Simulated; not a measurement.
# Sc2Si2O7: field-gradient calculation

- system: Sc2Si2O7 (11 atoms in the cell)
- method: DFT, PBE, plane waves, PAW, no spin polarisation

The structure derives from an entry of the Crystallography Open Database. Figures and captions count atoms from 1; the log counts them from 0 in places.

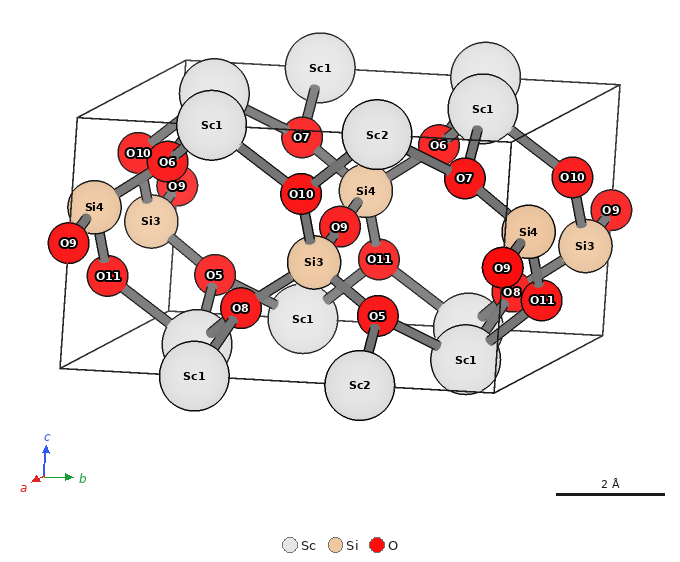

*The structure (ball-and-stick view of the cell 2 times as large as that of the calculation, set on its symmetry axes, seen slightly off an axis; atoms are numbered from 1 in the order of the input).*

Near neighbours in the crystal (not all of them lie inside the picture): Sc has 6 O at 2.08 to 2.19 Å; Si has 4 O at 1.61 to 1.63 Å; O has 2 Sc at 2.08 to 2.19 Å and 1 Si at 1.63 Å; O has 2 Si at 1.61 Å.

**Input**
```yaml
crystal:
  lattice:
    - [3.2515, -4.249, 0.0]
    - [3.2515, 4.249, 0.0]
    - [-1.0349, 0.0, 4.56619]
  atoms:
    - { symbol: Sc, position: [0.69056, 0.30944, 0.0] }
    - { symbol: Sc, position: [0.30944, 0.69056, 0.0] }
    - { symbol: Si, position: [0.22379, 0.22379, 0.40844] }
    - { symbol: Si, position: [0.77621, 0.77621, 0.59156] }
    - { symbol: O, position: [0.0782, 0.3934, 0.2137] }
    - { symbol: O, position: [0.6066, 0.9218, 0.7863] }
    - { symbol: O, position: [0.9218, 0.6066, 0.7863] }
    - { symbol: O, position: [0.3934, 0.0782, 0.2137] }
    - { symbol: O, position: [0.0, 0.0, 0.5] }
    - { symbol: O, position: [0.3934, 0.3934, 0.7208] }
    - { symbol: O, position: [0.6066, 0.6066, 0.2792] }
kpoints:
  mp_grid: { grid: [4, 4, 5] }
scf:
  occupations: { method: cold, width: 0.001 }
hamiltonian:
  xc: pbe
  pseudopotentials: { kind: paw, frozen_core: stored }
output:
  forces: true
  stress: true
  populations: true
  efg: { quadrupole_moments_barn: { Sc: -0.22, O: -0.02558 } }
basis:
  ecutrho_ratio: 12
```

Run on 1 thread of Intel Xeon (Granite Rapids), 64 GiB of memory available, shared host.

Launch command:
```bash
dft run input.yaml --threads 1 --pin off --max-ram 3072MiB --backend cpu --events-out ev --progress --plain --runs-dir out
```

**What the program printed**
```
Engine: dft, x86_64-unknown-linux-gnu
Pseudopotentials: kind: paw
Pseudopotential: Sc, paw, valence charge 11, recommended cutoff 420 eV (normal), Sc.paw
Pseudopotential: Si, paw, valence charge 4, recommended cutoff 420 eV (normal), Si.paw
Pseudopotential: O, paw, valence charge 6, recommended cutoff 420 eV (normal), O.paw
Functional definition: PBE
  parameter kappa = 0.804
  parameter beta = 0.06672455060314922
  exchange = pbe_x(kappa = kappa, mu = beta*pi^2/3)
  correlation = pbe_c(beta = beta)
Crystal: 11 atoms, lattice volume = 126.170 Å³
Basis set: ecut = 420 eV, 2437 PW (Γ), exchange–correlation on 128×128×120 points (8 copies of the dense FFT grid, shifted against one another)
Bands: 47, of which v1, the nominal top of the filled ones, is band 36 counted from 1 (35 counted from 0)
Symmetry: 4 space group operations
Space group: C2/m (ITA 12), of the structure as read, at distance tolerance 5.0e-5 Å
k-points: 27 of 80
Non-local potential: Sc, projectors of the file, l = 0: 3, l = 1: 2, l = 2: 3, l = 3: 1
Non-local potential: Si, projectors of the file, l = 0: 2, l = 1: 2, l = 2: 2
Non-local potential: O, projectors of the file, l = 0: 2, l = 1: 2, l = 2: 1
PAW form: soft (Blöchl's): semilocal exchange-correlation on the pseudo side does not see the compensation charge
PAW one-centre angular grid: Sc, 590 points (default); XC on 64 Gauss nodes
PAW one-centre angular grid: Si, 110 points (default); XC on 64 Gauss nodes
PAW one-centre angular grid: O, 110 points (default); XC on 64 Gauss nodes
Initial density: superposition of atomic densities (neutral atoms: chi_scale 0, normalization atom), corrected by the library's trained network
Initial wavefunctions: pseudopotential atomic-orbital guess
Functional: x = pbe(κ = 0.804, μ = 0.2195149727645171), c = pbe(β = 0.06672455060314922)
SCF iter   1: F=—  HF=-9532.627682 eV  |F-HF|=—  |Δ(HF+E_count)|=         —  Δρ=1.59e-3  dr2=1.02e-3  ethr=1.77e-3  ⟨swp⟩=6.3  Hψ=5265  notcnv=0  defer=16
preconditioner: auto → Resta (q_TF=auto, 2.485 Å⁻¹)  ε∞=3.9  [insulator: Δε(μ)=4.409 eV  Ē_g=15.950 eV  σ=0.001 eV  W_gap=1.00  n_scr=32 (ndim 8)  ℏωp=27.3 eV  f_vac=0.048  D(μ)=0.00/eV (n_scr^D=0)  ε∞_Penn≈3.9]
SCF iter   2: F=—  HF=-9532.628077 eV  |F-HF|=—  |Δ(HF+E_count)|=   3.94e-4  S|Δr|=    0.00e0  Δρ=8.76e-4  dr2=3.81e-4  ethr=1.42e-6  ⟨swp⟩=2.9  Hψ=2699  notcnv=0  defer=135
SCF iter   3: F=—  HF=-9532.628490 eV  |F-HF|=—  |Δ(HF+E_count)|=   4.13e-4  S|Δr|=    0.00e0  Δρ=3.90e-4  dr2=7.27e-5  ethr=5.29e-7  ⟨swp⟩=2.0  Hψ=1959  notcnv=0  defer=135
SCF iter   4: F=—  HF=-9532.628616 eV  |F-HF|=—  |Δ(HF+E_count)|=   1.26e-4  S|Δr|=    0.00e0  Δρ=1.06e-4  dr2=1.16e-5  ethr=1.01e-7  ⟨swp⟩=2.9  Hψ=2273  notcnv=0  defer=135
SCF iter   5: F=—  HF=-9532.628616 eV  |F-HF|=—  |Δ(HF+E_count)|=   3.60e-8  S|Δr|=    0.00e0  Δρ=3.72e-5  dr2=2.52e-6  ethr=1.62e-8  ⟨swp⟩=2.0  Hψ=2030  notcnv=0  defer=135
SCF iter   6: F=—  HF=-9532.628617 eV  |F-HF|=—  |Δ(HF+E_count)|=   7.43e-7  S|Δr|=    0.00e0  Δρ=2.08e-5  dr2=4.49e-7  ethr=3.50e-9  ⟨swp⟩=2.0  Hψ=1817  notcnv=0  defer=135
SCF iter   7: F=-9532.628617 eV  HF=-9532.628617 eV  |F-HF|=1.34e-8  |Δ(HF+E_count)|=   3.48e-8  S|Δr|=    0.00e0  Δρ=6.10e-6  dr2=4.92e-8  ethr=1.39e-10  ⟨swp⟩=11.3  Hψ=5441  notcnv=0
SCF 1 converged in 7 iterations: F = -9532.628617 eV  dr2 = 4.92e-8
  greatest PAW one-centre occupation: 0.998 electrons in one spin orbital (limit 2), on the Sc atom at site 1 (counted from 0), in its partial waves of l = 0
SCF converged after 7 iterations
Stability not checked: this state was not tested for a lower state beside it, because cold or Methfessel-Paxton smearing, or corrected tetrahedra, fill the levels in a way that the test cannot read (fill_not_monotonic; see scf.lower_state_search)
Free energy (F): -9532.628617 eV
Harris-Foulkes:  -9532.628617 eV  (|F-HF|=1.34e-8)
Internal energy: -9532.628617 eV  (E = F + TS)
E sigma→0 (E₀):  -9532.628617 eV
Fermi energy:    8.447741 eV
Step filling:    the computed levels leave a gap of 4.4137 eV = 4413.7 smearing widths at the electron count; against every level under it full and every level over it empty, smearing changes F+E_penalty+E_count by +0.00e0 meV and its σ→0 estimate by +0.00e0 meV
--- Per-component energies (eV) ---
  E_band       = -406.972839
  E_kinetic    = 1863.055369
  E_local      = -4506.036013  (includes V_loc(G=0)·N_el)
  E_nonlocal   = 540.265559
  E_hartree    = 1603.607310
  E_xc         = -845.561988
  E_vxc        = -1024.264586  (∫ρ·V_xc dr)
  E_paw        = -4044.570325  (= ΣΔE_a)
  E_vpaw       = -487.206179  (= ΣTr[D̂ρ^β])
  E_aug_tail   = 0.000016  (compensation charges beyond the density's cutoff)
  E_ewald      = -4143.388545
  E_smearing   = -0.000000  (= −TS)
  E_closure    = -0.000000  (closes the sum)
  Σ components = -9532.628617   (vs F -9532.628617, Δ=0.00e0)
--- Forces (eV/Å), atoms counted from 1 ---
  atom   1  Sc     0.00000000    -0.00673923     0.00000000
  atom   2  Sc     0.00000000     0.00673923     0.00000000
  atom   3  Si     0.15616445     0.00000000    -0.12386288
  atom   4  Si    -0.15616445     0.00000000     0.12386288
  atom   5  O      0.06404524     0.32759921    -0.20563343
  atom   6  O     -0.06404524     0.32759921     0.20563343
  atom   7  O     -0.06404524    -0.32759921     0.20563343
  atom   8  O      0.06404524    -0.32759921    -0.20563343
  atom   9  O      0.00000000     0.00000000     0.00000000
  atom  10  O      0.23159856     0.00000000     0.36626010
  atom  11  O     -0.23159856     0.00000000    -0.36626010
  max |Σ_I F_I| component: 5.55e-17 eV/Å
--- Stress (GPa, compression-positive) ---
        5.730713       0.000000       0.037214
        0.000000       5.200054       0.000000
        0.037204       0.000000       5.661570
  P = ⅓ Tr σ = 5.5308 GPa (55.308 kbar)
--- PAW observables at the nuclei: V_zz in 10²¹ V/m², potentials from the cell's mean, atoms counted from 1 ---
  atom   1  Sc V_zz =    +3.920657   η = 0.4993   by run symmetry: allowed   C_q = -20.8562 MHz
            electrostatic potential = -2367.765587 V   contact ρ = none
  atom   2  Sc V_zz =    +3.920657   η = 0.4993   by run symmetry: allowed   C_q = -20.8562 MHz
            electrostatic potential = -2367.765587 V   contact ρ = none
  atom   3  Si V_zz =    +1.739489   η = 0.4210   by run symmetry: allowed
            electrostatic potential = -1358.770204 V   contact ρ = none
  atom   4  Si V_zz =    +1.739489   η = 0.4210   by run symmetry: allowed
            electrostatic potential = -1358.770204 V   contact ρ = none
  atom   5  O  V_zz =    +4.839789   η = 0.4021   by run symmetry: allowed   C_q = -2.9935 MHz
            electrostatic potential = -622.941644 V   contact ρ = none
  atom   6  O  V_zz =    +4.839789   η = 0.4021   by run symmetry: allowed   C_q = -2.9935 MHz
            electrostatic potential = -622.941644 V   contact ρ = none
  atom   7  O  V_zz =    +4.839789   η = 0.4021   by run symmetry: allowed   C_q = -2.9935 MHz
            electrostatic potential = -622.941644 V   contact ρ = none
  atom   8  O  V_zz =    +4.839789   η = 0.4021   by run symmetry: allowed   C_q = -2.9935 MHz
            electrostatic potential = -622.941644 V   contact ρ = none
  atom   9  O  V_zz =    +9.449411   η = 0.1256   by run symmetry: allowed   C_q = -5.8447 MHz
            electrostatic potential = -622.749116 V   contact ρ = none
  atom  10  O  V_zz =    +5.658440   η = 0.8687   by run symmetry: allowed   C_q = -3.4999 MHz
            electrostatic potential = -622.949423 V   contact ρ = none
  atom  11  O  V_zz =    +5.658440   η = 0.8687   by run symmetry: allowed   C_q = -3.4999 MHz
            electrostatic potential = -622.949423 V   contact ρ = none
--- Band table (eV; the first three rows and the last of 27) ---
  k-point 0: bands = ["-41.2152", "-41.1844", "-20.0217", "-19.9797", "-19.9524", "-19.8400", "-19.8209", "-19.7290", "-12.6808", "-11.2097", "-11.0738", "-10.3338", "-10.3187", "-10.3167", "-10.2431", "-1.2065", "0.3041", "1.5580", "1.6908", "2.2572", "2.3183", "2.7538", "2.8435", "2.9403", "3.6800", "3.8284", "3.8528", "4.4993", "4.9721", "5.0762", "5.0825", "5.1865", "5.3504", "5.6716", "5.7387", "6.2402", "11.1433", "11.2119", "11.5058", "11.5768", "11.7086", "11.8380", "12.4375", "12.9526", "13.0170", "13.1271", "13.5644"]
  k-point 1: bands = ["-41.2151", "-41.1844", "-20.0215", "-19.9789", "-19.9573", "-19.8410", "-19.8206", "-19.7289", "-12.6015", "-11.2195", "-11.0138", "-10.4896", "-10.3315", "-10.3264", "-10.2389", "-1.3298", "0.6419", "1.3940", "1.9214", "1.9401", "2.6570", "2.7584", "2.9196", "3.0352", "3.6866", "3.7506", "3.9999", "4.2960", "4.7375", "4.9012", "5.0184", "5.2107", "5.2254", "5.7228", "5.8981", "6.1605", "11.2675", "11.2898", "11.4753", "11.5024", "11.7502", "11.7649", "12.8440", "12.9743", "13.1405", "13.2859", "13.6795"]
  k-point 2: bands = ["-41.2150", "-41.1844", "-20.0210", "-19.9777", "-19.9651", "-19.8424", "-19.8202", "-19.7287", "-12.4519", "-11.2536", "-10.8667", "-10.6987", "-10.4468", "-10.3403", "-10.2337", "-1.4985", "1.2742", "1.4432", "1.7365", "2.1410", "2.2752", "3.0902", "3.2434", "3.4251", "3.5582", "3.5866", "4.0089", "4.0776", "4.2112", "4.4029", "4.9770", "5.2805", "5.3623", "5.6129", "6.1145", "6.1383", "11.3255", "11.3401", "11.4580", "11.5715", "11.6349", "11.7695", "13.0027", "13.2767", "13.4548", "13.8447", "14.0672"]
  k-point 26: bands = ["-41.2007", "-41.1987", "-20.0377", "-20.0032", "-19.9017", "-19.8990", "-19.8085", "-19.7102", "-12.4284", "-11.3326", "-10.9015", "-10.5526", "-10.4705", "-10.2924", "-10.2780", "-1.2445", "0.6988", "1.0968", "1.6420", "2.0997", "2.2696", "2.7124", "2.8498", "3.3913", "3.8631", "3.9993", "4.2401", "4.2989", "4.5498", "5.0060", "5.0585", "5.2609", "5.5373", "5.7470", "5.8261", "6.0672", "10.9393", "11.1760", "11.5838", "11.7252", "11.8098", "11.9200", "12.6838", "12.8762", "13.0799", "13.5115", "16.0112"]
--- Löwdin populations: 11 sites ---
  site symbol       q [e]
     0     Sc      9.6778
     1     Sc      9.6778
     2     Si      2.3241
     3     Si      2.3241
     4      O      6.7768
     5      O      6.7768
     6      O      6.7768
     7      O      6.7768
     8      O      6.8074
     9      O      6.7600
    10      O      6.7600
  spilling = 0.007802 (of n_electrons = 72.000000)
```

**File populations.tsv**
```
# site	symbol	l	j	q
# orbitals = lowdin
# n_electrons = 72.000000
# spilling = 0.007802
0	Sc	0_3S	-	1.965569
0	Sc	0_4S	-	0.334133
0	Sc	1_3P	-	5.988096
0	Sc	2_3D	-	1.390017
1	Sc	0_3S	-	1.965569
1	Sc	0_4S	-	0.334133
1	Sc	1_3P	-	5.988096
1	Sc	2_3D	-	1.390017
2	Si	0_3S	-	0.710711
2	Si	1_3P	-	1.613392
3	Si	0_3S	-	0.710711
3	Si	1_3P	-	1.613392
4	O	0_2S	-	1.674142
4	O	1_2P	-	5.102618
5	O	0_2S	-	1.674142
5	O	1_2P	-	5.102618
6	O	0_2S	-	1.674142
6	O	1_2P	-	5.102618
7	O	0_2S	-	1.674142
7	O	1_2P	-	5.102618
8	O	0_2S	-	1.581531
8	O	1_2P	-	5.225877
9	O	0_2S	-	1.664467
9	O	1_2P	-	5.095534
10	O	0_2S	-	1.664467
10	O	1_2P	-	5.095534
```

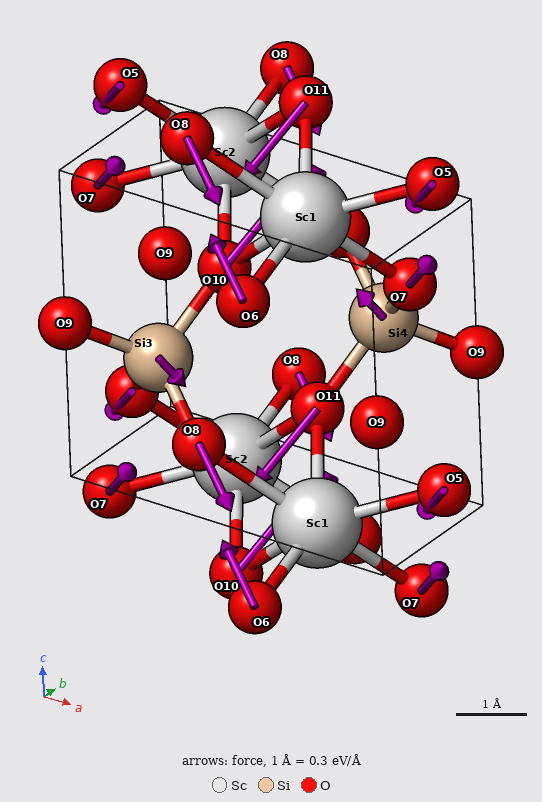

*Forces on the atoms as pink arrows (ball-and-stick view of the cell of the calculation, seen slightly off an axis; bonded neighbours outside the cell are drawn too; atoms are numbered from 1 in the order of the input); the smallest are left out.*

The largest act on O10, O11 (0.43 eV/Å); O5, O6, O7, O8 (0.39 eV/Å); Si3, Si4 (0.20 eV/Å). The geometry is not a stationary point of this energy.

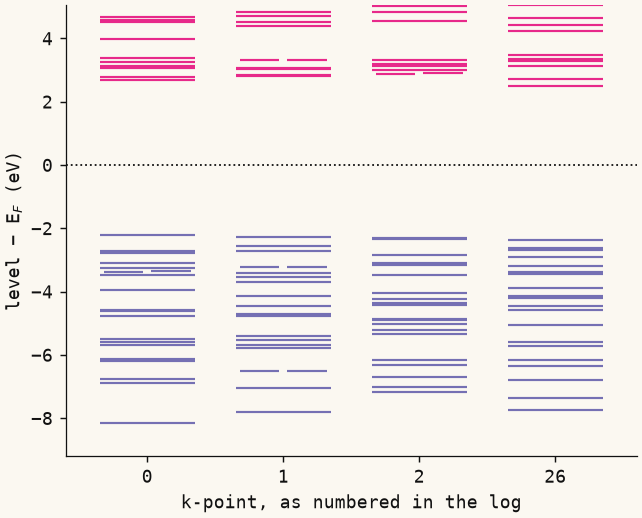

*Kohn–Sham levels near the Fermi level (dotted) at the few k-points that the log prints; levels within 0.02 eV of each other stand side by side.*

Among these points the highest filled and lowest empty levels are 4.70 eV apart; the gap on the full mesh, 4.41 eV, has an edge at a point that isn't printed.

**Results in brief**

| quantity | value |
| --- | --- |
| outcome | converged |
| space group (tolerance 0.01 Å) | C2/m (12) |
| electrons treated | 72 |
| free energy | −9532.6286 eV |
| Fermi energy | 8.448 eV |
| gap on the k-point mesh | 4.41 eV |
| pressure | 5.53 GPa |
| field gradient V_zz (10²¹ V/m²) | Sc 3.92, Sc 3.92, Si 1.74, Si 1.74, O 4.84, O 4.84, O 4.84, O 4.84 (the first 8 of 11 sites) |
| largest force (length of the vector), held atoms and coordinates included | 0.433 eV/Å |
| wall time | 6.9 s |
| peak memory | 0.7 GiB |

**Remarks**

Settings chosen away from the usual ones: basis.ecutrho_ratio = 12, scf.occupations.method = "cold", scf.occupations.width = 0.001. The cell is under a pressure of 5.5 GPa at this level, so it is not at its equilibrium volume.
